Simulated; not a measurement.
# AlN: anisotropic transport of holes

AlN in the hexagonal space group P6₃mc, with a = 3.113 Å and c = 4.981 Å. The plot compares the c axis with directions perpendicular to it, at 300 K. The bands were computed in the unnamed code with LDA on 18 × 18 × 8 k-points. Transport follows from them with one relaxation time τ for all states and with bands that stay as they are when carriers are added. The cell is the measured one.

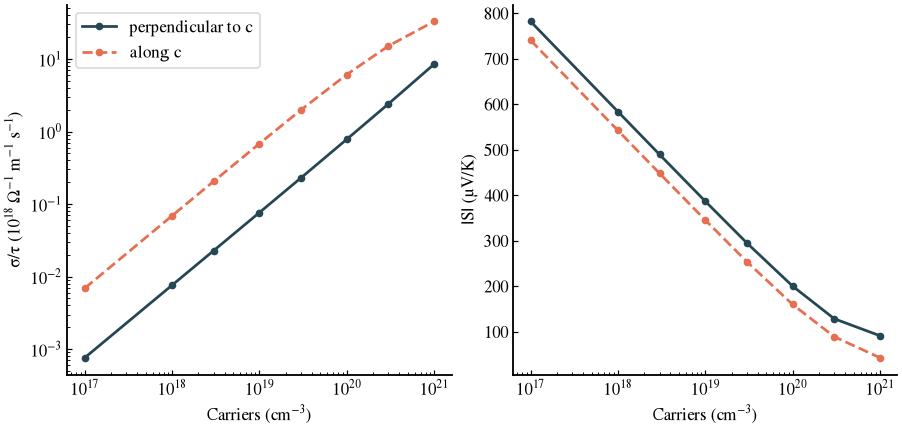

At 10²⁰ holes per cm³ σ/τ is 7.8 times as large along c as perpendicular to it, while |S| differs by 40 µV/K (200 perpendicular to c, 160 along it). The ratio is that of σ/τ; a relaxation time that depends on direction would change it.

Measured cost of this study's runs, whether or not they are used above (unnamed code, LDA, AlN, 4 atoms, cutoff 420 eV), all on 4 threads of Arm Neoverse V2, shared host:

| run | k-mesh | dense mesh | runs | wall time |
| --- | --- | --- | --- | --- |
| SCF | 6×6×4 | – | 1 | 0.37 s |
| relaxation of atoms | 9×9×6 | – | 1 | 2.9 s |
| SCF, dense-mesh levels and bands, from a saved state | 9×9×6 | 18×18×8 | 1 | 3.1 s |
| SCF and states at listed k-points, from a saved state | 9×9×6 | – | 3 | 1.1 to 3 s each |
